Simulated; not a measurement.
Single-point calculation of CH8Si2Te

CH8Si2Te, multiplicity 3, SMILES C[SiH2][SiH2][TeH], computed with UKS PBE0-DH/def2-mTZVP.

The geometry comes from this level: PBE0-D4/def2-TZVP. Figures and captions count atoms from 1; the log counts them from 0 in places.

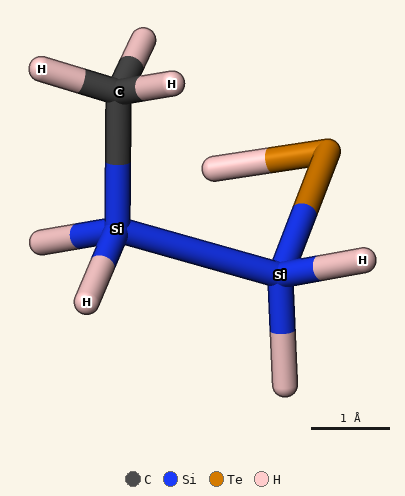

Fig. 1: The input geometry (stick view, seen at a tilt).

Input:
```yaml
crystal:
  periodic: [false, false, false]
  atoms:
    - {symbol: C, position_ang: [-0.968545, 1.564194, -0.094373]}
    - {symbol: Si, position_ang: [-0.242926, 0.239712, 1.012294]}
    - {symbol: Si, position_ang: [1.429186, -0.938700, -0.117934]}
    - {symbol: Te, position_ang: [0.441946, -1.918677, -2.202475]}
    - {symbol: H, position_ang: [-0.210815, 2.304909, -0.358689]}
    - {symbol: H, position_ang: [-1.790608, 2.079416, 0.407292]}
    - {symbol: H, position_ang: [-1.347370, 1.121255, -1.017819]}
    - {symbol: H, position_ang: [-1.285571, -0.749651, 1.406963]}
    - {symbol: H, position_ang: [0.313699, 0.835754, 2.260932]}
    - {symbol: H, position_ang: [2.500722, -0.039045, -0.627593]}
    - {symbol: H, position_ang: [2.066158, -1.991550, 0.718887]}
    - {symbol: H, position_ang: [-0.828877, -2.562820, -1.353385]}
basis:
  gaussian: {orbitals: def2-mTZVP}
magnetization: {spin_polarized: true, initial_magnetization: 2}
hamiltonian: {xc: {name: PBE0-DH}}
accuracy: high
output: {forces: true}
```

Hardware: 4 threads of Intel Xeon @ 2.80GHz, 23 GiB of memory available, shared host.

Launched with:
```bash
dft run in.yaml --threads 4 --pin off --events-out ev --progress --plain --max-ram 10444MiB
```

The program's output:
```
Functional definition: PBE0-DH
  name "PBE0-DH"
  cite "Brémond & Adamo, J. Chem. Phys. 135, 024106 (2011) doi:10.1063/1.3604569"
  cite "Perdew, Burke & Ernzerhof, Phys. Rev. Lett. 77, 3865 (1996) doi:10.1103/PhysRevLett.77.3865"
  parameter a = 1/2
  parameter c = 1/8
  exchange = (1 - a)*pbe_x + a*exact_x
  correlation = (1 - c)*pbe_c + c*(mp2_os + mp2_ss)
2650 factors; integrals over basis functions are off by at most 1.3e-8 eV
mean field evaluation 1: about -24193.8806 eV, gradient 2.9e1 eV
mean field evaluation 2: about -24193.9782 eV, gradient 2.9e1 eV
mean field evaluation 4: about -24198.7633 eV, gradient 4.9e0 eV
mean field evaluation 8: about -24199.0933 eV, gradient 6.7e-1 eV
mean field evaluation 16: about -24199.1634 eV, gradient 3.6e-2 eV
mean field evaluation 32: about -24199.1636 eV, gradient 1.2e-5 eV
mean field -24199.16361809 eV, -889.3028601826 hartree, gradient 8.2e-8 eV, S^2 2.009146; 4 other end points of the search recorded, 0 dependent functions left out
15 core orbitals not correlated: weight in the atoms' cores, before any rotation towards them, 1.000 or more for the frozen orbitals, at most 0.000 for the correlated occupied ones
reference -24199.16362052 eV, -889.3028602720 hartree; 19, 17 occupied and 89, 91 virtual orbitals, 2650 factors
second order -15.36366412 eV of doubles, -0.00000000 eV of singles
the calculation of the forces begins
Total energy: -24201.08407854 eV, -889.3734358023 hartree
Atom 0 at    -0.968545     1.564194    -0.094373 Å, force     0.000241     0.041178    -0.042921 eV/Å
Atom 1 at    -0.242926     0.239712     1.012294 Å, force     0.290576    -0.051648     0.433038 eV/Å
Atom 2 at     1.429186    -0.938700    -0.117934 Å, force     0.189236     0.559795     1.529532 eV/Å
Atom 3 at     0.441946    -1.918677    -2.202475 Å, force     1.150669    -0.003638    -3.501576 eV/Å
Atom 4 at    -0.210815     2.304909    -0.358689 Å, force    -0.128753    -0.067248     0.004881 eV/Å
Atom 5 at    -1.790608     2.079416     0.407292 Å, force     0.089456    -0.051408    -0.126192 eV/Å
Atom 6 at    -1.347370     1.121255    -1.017819 Å, force    -0.032094     0.139621     0.079287 eV/Å
Atom 7 at    -1.285571    -0.749651     1.406963 Å, force     0.027605     0.056715    -0.049339 eV/Å
Atom 8 at     0.313699     0.835754     2.260932 Å, force    -0.173609     0.056232    -0.009606 eV/Å
Atom 9 at     2.500722    -0.039045    -0.627593 Å, force    -0.109970    -0.126587    -0.068782 eV/Å
Atom 10 at     2.066158    -1.991550     0.718887 Å, force    -0.000727    -0.020554     0.069466 eV/Å
Atom 11 at    -0.828877    -2.562820    -1.353385 Å, force    -1.302629    -0.532458     1.682214 eV/Å
Dipole moment:    -0.060462     0.110056    -0.049766 e Å
```

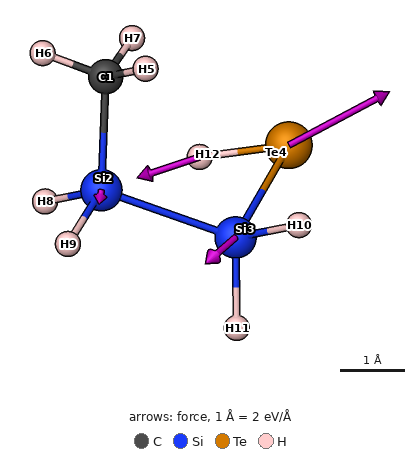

Fig. 2: Forces on the atoms as pink arrows (ball-and-stick view, seen at a tilt; atoms are numbered from 1 in the order of the input); the smallest are left out. The largest act on Te4 (3.69 eV/Å); H12 (2.19 eV/Å); Si3 (1.64 eV/Å). The geometry is not a stationary point of this energy.

Summary:

| quantity | value |
| --- | --- |
| outcome | converged |
| total energy | −24201.0841 eV |
| mean-field energy | −24199.1636 eV |
| ⟨S²⟩ | 2.009 |
| SCF solution under orbital rotations | stable |
| largest force (length of the vector) | 3.686 eV/Å |
| dipole moment | 0.65 D |
| wall time | 35 s (CPU time 2.2 min) |
| peak memory | 1.1 GiB |
